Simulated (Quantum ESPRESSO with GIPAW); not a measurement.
# Rb₃SiF₇: what parts the ⁸⁷Rb shieldings of Rb(2) and Rb(1)

Rb₃SiF₇, tetragonal, space group P4/mbm (No. 127). The magnetic shielding tensors come from a GIPAW calculation (PBEsol, Quantum ESPRESSO), after the atoms had been relaxed in the given cell. The method adds up four parts: the currents of the core electrons, of the valence electrons as smooth waves, and two corrections for what these waves miss close to the nucleus, one diamagnetic and one paramagnetic.

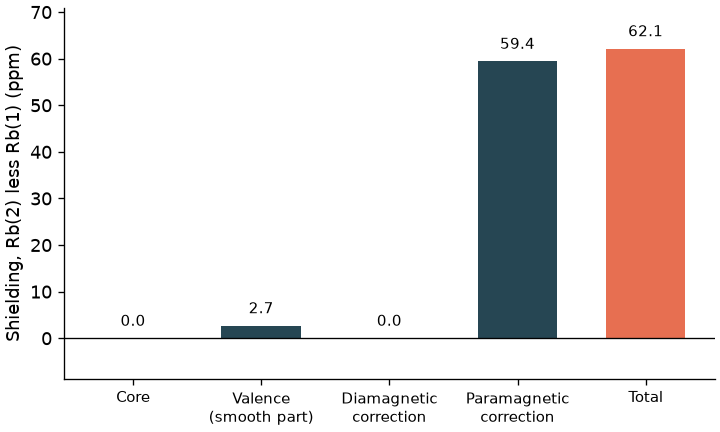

| site | neighbours | core | valence | diamagnetic corr. | paramagnetic corr. | shielding (ppm) |
| --- | --- | --- | --- | --- | --- | --- |
| Rb(1) | ten F at 2.81 to 3.02 Å | 3326.8 | 109.5 | −16.0 | −274.3 | 3146.0 |
| Rb(2) | six F at 2.91 to 3.02 Å | 3326.8 | 112.2 | −16.0 | −214.9 | 3208.2 |

Rb(2) is shielded by 62.1 ppm more than Rb(1). Most of this, 59.4 ppm, comes from the paramagnetic correction. The core part is that of the free atom and so the same on both. The paramagnetic part depends on how easily the field mixes filled with empty states around the atom, which is where neighbours and bonds tell.

Wall times in the study that this comes from, which may hold more runs than are used here (PBEsol, Rb3SiF7, 22 atoms, k-mesh 2×2×3, cutoff 55 Ry), all on 4 MPI ranks of Arm Neoverse V1, shared host:

| program | run | wall time |
| --- | --- | --- |
| Quantum ESPRESSO's pw.x | SCF | 2.3 min |
| Quantum ESPRESSO's gipaw.x | NMR shieldings | 24 min |

Each time is that of one step. Some steps read the files of earlier runs, which need not all be listed here.

[This study's Quantum ESPRESSO runs used a patched development version (8.0dev).]
